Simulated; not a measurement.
**Run report: CH3GeN, molecular dynamics (part 1 of 2)**

System: CH3GeN, SMILES N#[C][GeH3].
Method: RKS revPBE-d4/6-31G*.

The geometry comes from this level: PBE0-D4/def2-TZVP. Figures and captions count atoms from 1; the log counts them from 0 in places.

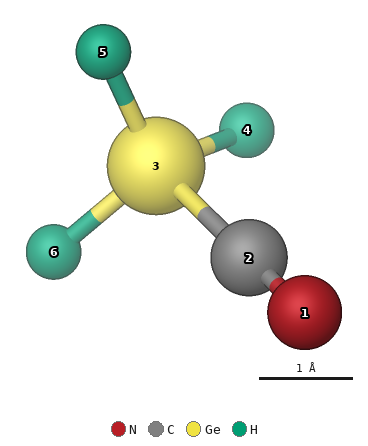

**Figure 1.** The structure as given in the input (ball-and-stick view, seen at a tilt; atoms are numbered from 1 in the order of the input). Sticks mark near contacts. Bond lengths as drawn: C–Ge 1.92 Å, C–N 1.15 Å and Ge–H 1.53 Å.

Key numbers:

| quantity | value |
| --- | --- |
| outcome | finished |
| mean temperature over the second half | 311 K |
| trajectory | 30 steps, 15 fs |
| ensemble | nve |
| temperature in the input | 1000 K |
| time step | 0.5 fs |
| potential energy (last step) | −59080.5814 eV |
| mean-field energy (last step) | −59080.3145 eV |
| dispersion energy (last step) | −0.2668 eV |
| SCF solution under orbital rotations (last step) | stable |
| largest force (length of the vector) (last step) | 3.190 eV/Å |
| dipole moment (last step) | 3.50 D |
| hardware | 4 threads of Arm Neoverse V1, 23 GiB of memory available, shared host |
| wall time | 15 s (CPU time 53 s) |
| peak memory | 0.32 GiB |

Remarks:

So short a trajectory is not equilibrated.

Input file:
```yaml
crystal:
  periodic: [false, false, false]
  atoms:
    - {symbol: N, position_ang: [0.584941, -2.257350, 0.822337]}
    - {symbol: C, position_ang: [0.314704, -1.207572, 0.434557]}
    - {symbol: Ge, position_ang: [-0.136426, 0.546826, -0.213650]}
    - {symbol: H, position_ang: [-1.455940, 0.413656, -0.972715]}
    - {symbol: H, position_ang: [1.005679, 0.989218, -1.127386]}
    - {symbol: H, position_ang: [-0.270958, 1.451123, 1.010758]}
basis:
  gaussian: {orbitals: "6-31G*"}
hamiltonian: {xc: {name: revPBE}, dispersion: d4}
md: {timestep: 0.5 fs, n_steps: 30, ensemble: nve, temperature: 1000, initial_velocities: maxwell_boltzmann, seed: 365}
```

Launched with:
```bash
dft run in.yaml --threads 4 --pin off --events-out ev --progress --plain --max-ram 10444MiB
```

Output:
```
Functional definition: revPBE
  name "revPBE"
  cite "Zhang & Yang, Phys. Rev. Lett. 80, 890 (1998) doi:10.1103/PhysRevLett.80.890"
  cite "Perdew, Burke & Ernzerhof, Phys. Rev. Lett. 77, 3865 (1996) doi:10.1103/PhysRevLett.77.3865"
  parameter kappa = 1.245
  parameter beta = 0.06672455060314922
  exchange = pbe_x(kappa = kappa, mu = beta*pi^2/3)
  correlation = pbe_c(beta = beta)
834 factors; their error is unknown
mean field evaluation 1: about -59076.4008 eV, gradient 4.5e1 eV
mean field evaluation 2: about -59056.2631 eV, gradient 9.9e1 eV
mean field evaluation 4: about -59080.4656 eV, gradient 6.8e0 eV
mean field evaluation 8: about -59080.5639 eV, gradient 1.7e-1 eV
mean field evaluation 16: about -59080.5393 eV, gradient 2.5e-5 eV
mean field -59080.53933321 eV, -2171.1697742675 hartree, gradient 2.5e-5 eV, S^2 0.000000; 0 other end points of the search recorded, 0 dependent functions left out
the calculation of the forces begins
reference -59080.53937580 eV, -2171.1697758328 hartree; 24, 24 occupied and 47, 47 virtual orbitals, 834 factors
md step     0: t =     0.00 fs  T =  1000.0 K  F+E_penalty+E_count = -59080.81002679 eV  E_kin = 0.517040 eV  conserved = -59080.29298679 eV  (25 SCF iters)
these checks for a lower state are left out or cut short: starts, cluster_reference, orbital_swaps, neighbouring_geometries, increment
834 factors; their error is unknown
mean field -59080.52783888 eV, -2171.1693518589 hartree, gradient 1.2e-5 eV, S^2 0.000000; 0 other end points of the search recorded, 0 dependent functions left out
the calculation of the forces begins
reference -59080.52788153 eV, -2171.1693534263 hartree; 24, 24 occupied and 47, 47 virtual orbitals, 834 factors
md step     1: t =     0.50 fs  T =   978.4 K  F+E_penalty+E_count = -59080.79887167 eV  E_kin = 0.505893 eV  conserved = -59080.29297852 eV  (30 SCF iters, 3 dispersion substeps)
[... from here on the SCF iterations and repeated set-up lines of each step are left out, up to the last step ...]
md step     2: t =     1.00 fs  T =   927.7 K  F+E_penalty+E_count = -59080.77242715 eV  E_kin = 0.479650 eV  conserved = -59080.29277678 eV  (30 SCF iters, 3 dispersion substeps)
md step     3: t =     1.50 fs  T =   854.5 K  F+E_penalty+E_count = -59080.73418444 eV  E_kin = 0.441787 eV  conserved = -59080.29239742 eV  (30 SCF iters, 3 dispersion substeps)
md step     4: t =     2.00 fs  T =   770.4 K  F+E_penalty+E_count = -59080.69025909 eV  E_kin = 0.398335 eV  conserved = -59080.29192399 eV  (30 SCF iters, 3 dispersion substeps)
md step     5: t =     2.50 fs  T =   689.7 K  F+E_penalty+E_count = -59080.64808921 eV  E_kin = 0.356600 eV  conserved = -59080.29148943 eV  (30 SCF iters, 3 dispersion substeps)
md step     6: t =     3.00 fs  T =   625.1 K  F+E_penalty+E_count = -59080.61442419 eV  E_kin = 0.323198 eV  conserved = -59080.29122614 eV  (29 SCF iters, 3 dispersion substeps)
md step     7: t =     3.50 fs  T =   584.4 K  F+E_penalty+E_count = -59080.59333962 eV  E_kin = 0.302132 eV  conserved = -59080.29120726 eV  (29 SCF iters, 3 dispersion substeps)
md step     8: t =     4.00 fs  T =   568.1 K  F+E_penalty+E_count = -59080.58513808 eV  E_kin = 0.293724 eV  conserved = -59080.29141442 eV  (29 SCF iters, 3 dispersion substeps)
md step     9: t =     4.50 fs  T =   570.3 K  F+E_penalty+E_count = -59080.58661141 eV  E_kin = 0.294860 eV  conserved = -59080.29175138 eV  (29 SCF iters, 3 dispersion substeps)
md step    10: t =     5.00 fs  T =   580.9 K  F+E_penalty+E_count = -59080.59246087 eV  E_kin = 0.300366 eV  conserved = -59080.29209489 eV  (30 SCF iters, 3 dispersion substeps)
md step    11: t =     5.50 fs  T =   589.5 K  F+E_penalty+E_count = -59080.59714902 eV  E_kin = 0.304802 eV  conserved = -59080.29234690 eV  (30 SCF iters, 3 dispersion substeps)
md step    12: t =     6.00 fs  T =   587.9 K  F+E_penalty+E_count = -59080.59641442 eV  E_kin = 0.303952 eV  conserved = -59080.29246240 eV  (30 SCF iters, 3 dispersion substeps)
md step    13: t =     6.50 fs  T =   571.7 K  F+E_penalty+E_count = -59080.58802163 eV  E_kin = 0.295574 eV  conserved = -59080.29244725 eV  (30 SCF iters, 3 dispersion substeps)
md step    14: t =     7.00 fs  T =   540.4 K  F+E_penalty+E_count = -59080.57174877 eV  E_kin = 0.279411 eV  conserved = -59080.29233798 eV  (30 SCF iters, 3 dispersion substeps)
md step    15: t =     7.50 fs  T =   496.5 K  F+E_penalty+E_count = -59080.54888465 eV  E_kin = 0.256704 eV  conserved = -59080.29218064 eV  (29 SCF iters, 3 dispersion substeps)
md step    16: t =     8.00 fs  T =   443.9 K  F+E_penalty+E_count = -59080.52155464 eV  E_kin = 0.229539 eV  conserved = -59080.29201534 eV  (29 SCF iters, 3 dispersion substeps)
md step    17: t =     8.50 fs  T =   387.3 K  F+E_penalty+E_count = -59080.49211510 eV  E_kin = 0.200247 eV  conserved = -59080.29186776 eV  (27 SCF iters, 3 dispersion substeps)
md step    18: t =     9.00 fs  T =   330.7 K  F+E_penalty+E_count = -59080.46274743 eV  E_kin = 0.170999 eV  conserved = -59080.29174886 eV  (29 SCF iters, 3 dispersion substeps)
md step    19: t =     9.50 fs  T =   277.8 K  F+E_penalty+E_count = -59080.43527870 eV  E_kin = 0.143624 eV  conserved = -59080.29165464 eV  (29 SCF iters, 3 dispersion substeps)
md step    20: t =    10.00 fs  T =   231.4 K  F+E_penalty+E_count = -59080.41120552 eV  E_kin = 0.119631 eV  conserved = -59080.29157482 eV  (29 SCF iters, 3 dispersion substeps)
md step    21: t =    10.50 fs  T =   194.1 K  F+E_penalty+E_count = -59080.39183773 eV  E_kin = 0.100341 eV  conserved = -59080.29149673 eV  (29 SCF iters, 3 dispersion substeps)
md step    22: t =    11.00 fs  T =   168.4 K  F+E_penalty+E_count = -59080.37847838 eV  E_kin = 0.087066 eV  conserved = -59080.29141279 eV  (29 SCF iters, 3 dispersion substeps)
md step    23: t =    11.50 fs  T =   157.1 K  F+E_penalty+E_count = -59080.37253297 eV  E_kin = 0.081209 eV  conserved = -59080.29132444 eV  (29 SCF iters, 3 dispersion substeps)
md step    24: t =    12.00 fs  T =   162.9 K  F+E_penalty+E_count = -59080.37546438 eV  E_kin = 0.084217 eV  conserved = -59080.29124780 eV  (29 SCF iters, 3 dispersion substeps)
md step    25: t =    12.50 fs  T =   188.2 K  F+E_penalty+E_count = -59080.38853666 eV  E_kin = 0.097327 eV  conserved = -59080.29120983 eV  (30 SCF iters, 3 dispersion substeps)
md step    26: t =    13.00 fs  T =   234.3 K  F+E_penalty+E_count = -59080.41238180 eV  E_kin = 0.121138 eV  conserved = -59080.29124397 eV  (29 SCF iters, 3 dispersion substeps)
md step    27: t =    13.50 fs  T =   300.0 K  F+E_penalty+E_count = -59080.44648802 eV  E_kin = 0.155109 eV  conserved = -59080.29137917 eV  (29 SCF iters, 3 dispersion substeps)
md step    28: t =    14.00 fs  T =   381.3 K  F+E_penalty+E_count = -59080.48877823 eV  E_kin = 0.197151 eV  conserved = -59080.29162683 eV  (30 SCF iters, 3 dispersion substeps)
md step    29: t =    14.50 fs  T =   470.9 K  F+E_penalty+E_count = -59080.53546520 eV  E_kin = 0.243494 eV  conserved = -59080.29197135 eV  (30 SCF iters, 3 dispersion substeps)
these checks for a lower state are left out or cut short: starts, cluster_reference, orbital_swaps, neighbouring_geometries, increment
834 factors; their error is unknown
mean field -59080.31450543 eV, -2171.1615119990 hartree, gradient 1.3e-5 eV, S^2 0.000000; 0 other end points of the search recorded, 0 dependent functions left out
the calculation of the forces begins
reference -59080.31454806 eV, -2171.1615135656 hartree; 24, 24 occupied and 47, 47 virtual orbitals, 834 factors
834 factors; their error is unknown
mean field evaluation 256: about -59080.3417 eV, gradient 2.0e-1 eV
mean field -59080.31450543 eV, -2171.1615119990 hartree, gradient 1.3e-5 eV, S^2 0.000000; 1 other end points of the search recorded, 0 dependent functions left out
the calculation of the forces begins
reference -59080.31454806 eV, -2171.1615135656 hartree; 24, 24 occupied and 47, 47 virtual orbitals, 834 factors
md step    30: t =    15.00 fs  T =   558.9 K  F+E_penalty+E_count = -59080.58132872 eV  E_kin = 0.288963 eV  conserved = -59080.29236538 eV  (26 SCF iters, 3 dispersion substeps)
```

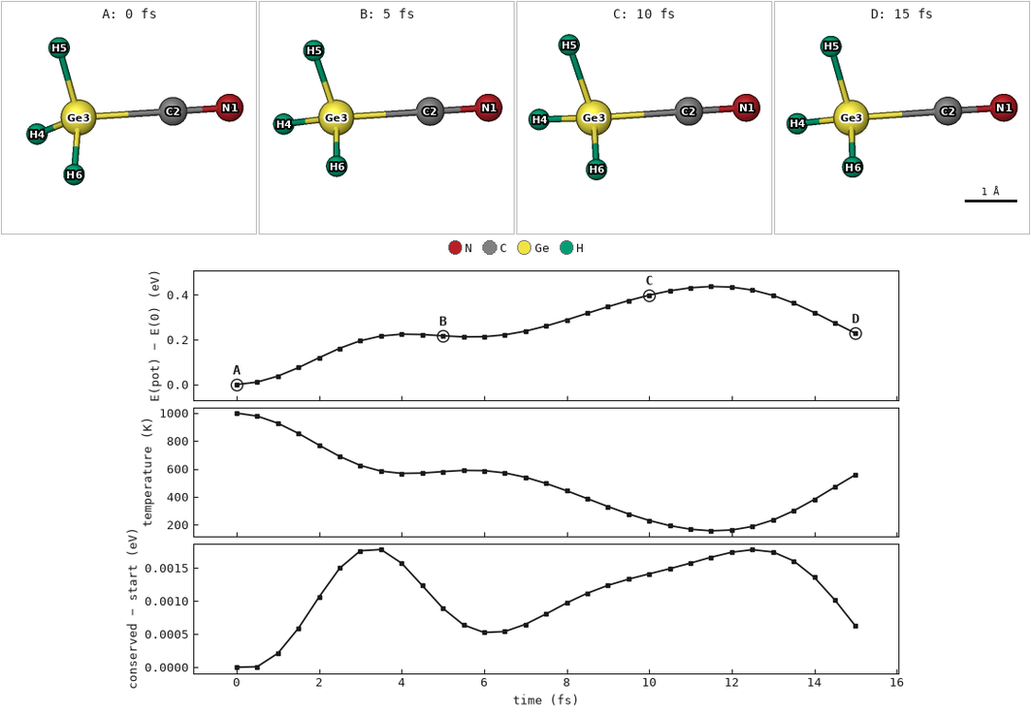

**Figure 2.** Frames of the molecular dynamics (ball-and-stick, seen at a tilt) above the curves, on which the letters mark them. The trajectory kept here has 31 frames over 15 fs. The temperature starts at 1000 K, ranges from 157 to 1000 K and averages 311 K over the second half. The potential energy ends 0.229 eV above its first value. The conserved quantity stays within 0.0018 eV. After an unweighted best fit of the last frame on the first, the root-mean-square displacement is 0.13 Å, and H4 has moved furthest (0.22 Å).

```
Total energy: -59080.58137134 eV, -2171.1713191405 hartree
Atom 0 at     0.586265    -2.284431     0.827065 Å, force     0.652498    -2.443627     0.933119 eV/Å
Atom 1 at     0.354439    -1.213003     0.462438 Å, force    -1.130900     2.662080    -1.346670 eV/Å
Atom 2 at    -0.149641     0.548243    -0.216797 Å, force     2.174161     0.570091     0.518199 eV/Å
Atom 3 at    -1.301184     0.692833    -1.160352 Å, force    -1.053178    -0.281683    -0.094019 eV/Å
Atom 4 at     1.038363     1.029613    -1.147462 Å, force    -0.149707    -0.315097     0.297624 eV/Å
Atom 5 at     0.001909     1.470470     1.047302 Å, force    -0.492874    -0.191765    -0.308252 eV/Å
Dipole moment:    -0.269708     0.633618    -0.239283 e Å
```

Trajectory as extended XYZ (Å, eV, eV/Å), 31 frames, from step=0 to step=30:
```
6
Properties=species:S:1:pos:R:3:forces:R:3 step=0 time_fs=0.0 energy=-59080.81003 temperature=1000.0
N     0.5849   -2.2574    0.8223    0.7450  -2.8952   1.0696
C     0.3147   -1.2076    0.4346   -0.7048   2.7387  -1.0118
Ge   -0.1364    0.5468   -0.2137    0.0316  -0.1234   0.0456
H    -1.4559    0.4137   -0.9727   -0.2534  -0.0083  -0.1495
H     1.0057    0.9892   -1.1274    0.2112   0.1006  -0.1787
H    -0.2710    1.4511    1.0108   -0.0297   0.1876   0.2249
6
Properties=species:S:1:pos:R:3:forces:R:3 step=1 time_fs=0.5 energy=-59080.79887 temperature=978.4
N     0.5850   -2.2590    0.8226    0.6765  -2.6237   0.9731
C     0.3163   -1.2060    0.4357   -0.6583   2.4488  -0.9413
Ge   -0.1369    0.5468   -0.2134   -0.2107  -0.4109  -0.2670
H    -1.4534    0.4278   -1.0006   -0.1216  -0.0143  -0.0042
H     0.9902    0.9917   -1.1208    0.4306   0.1533  -0.3373
H    -0.2468    1.4366    0.9942   -0.1165   0.4469   0.5768
6
Properties=species:S:1:pos:R:3:forces:R:3 step=2 time_fs=1.0 energy=-59080.77243 temperature=927.7
N     0.5852   -2.2610    0.8229    0.5788  -2.2336   0.8342
C     0.3178   -1.2039    0.4367   -0.5789   2.0306  -0.8251
Ge   -0.1373    0.5468   -0.2131   -0.4572  -0.6894  -0.5979
H    -1.4512    0.4419   -1.0284    0.0092  -0.0218   0.1461
H     0.9758    0.9946   -1.1150    0.6410   0.2042  -0.4916
H    -0.2230    1.4232    0.9791   -0.1928   0.7100   0.9343
6
Properties=species:S:1:pos:R:3:forces:R:3 step=3 time_fs=1.5 energy=-59080.73418 temperature=854.5
N     0.5854   -2.2634    0.8235    0.4591  -1.7505   0.6630
C     0.3192   -1.2014    0.4376   -0.4742   1.5116  -0.6733
Ge   -0.1378    0.5468   -0.2128   -0.6913  -0.9353  -0.9248
H    -1.4489    0.4559   -1.0559    0.1318  -0.0313   0.2960
H     0.9629    0.9979   -1.1104    0.8296   0.2488  -0.6307
H    -0.1996    1.4115    0.9662   -0.2550   0.9568   1.2698
6
Properties=species:S:1:pos:R:3:forces:R:3 step=4 time_fs=2.0 energy=-59080.69026 temperature=770.4
N     0.5858   -2.2662    0.8241    0.3255  -1.2045   0.4707
C     0.3205   -1.1986    0.4382   -0.3524   0.9238  -0.4971
Ge   -0.1382    0.5468   -0.2126   -0.8955  -1.1222  -1.2218
H    -1.4463    0.4698   -1.0827    0.2405  -0.0429   0.4407
H     0.9519    1.0019   -1.1073    0.9835   0.2820  -0.7432
H    -0.1768    1.4021    0.9563   -0.3017   1.1639   1.5508
6
Properties=species:S:1:pos:R:3:forces:R:3 step=5 time_fs=2.5 energy=-59080.64809 temperature=689.7
N     0.5862   -2.2691    0.8248    0.1859  -0.6266   0.2684
C     0.3217   -1.1956    0.4388   -0.2221   0.3006  -0.3084
Ge   -0.1387    0.5467   -0.2124   -1.0529  -1.2249  -1.4629
H    -1.4432    0.4837   -1.1085    0.3316  -0.0566   0.5759
H     0.9434    1.0065   -1.1059    1.0914   0.2993  -0.8185
H    -0.1547    1.3954    0.9502   -0.3339   1.3083   1.7454
6
Properties=species:S:1:pos:R:3:forces:R:3 step=6 time_fs=3.0 energy=-59080.61442 temperature=625.1
N     0.5866   -2.2722    0.8256    0.0477  -0.0462   0.0668
C     0.3228   -1.1926    0.4394   -0.0914  -0.3259  -0.1179
Ge   -0.1393    0.5466   -0.2123   -1.1493  -1.2252  -1.6276
H    -1.4392    0.4974   -1.1329    0.4027  -0.0722   0.6985
H     0.9374    1.0119   -1.1066    1.1454   0.2969  -0.8487
H    -0.1335    1.3919    0.9482   -0.3551   1.3726   1.8289
```
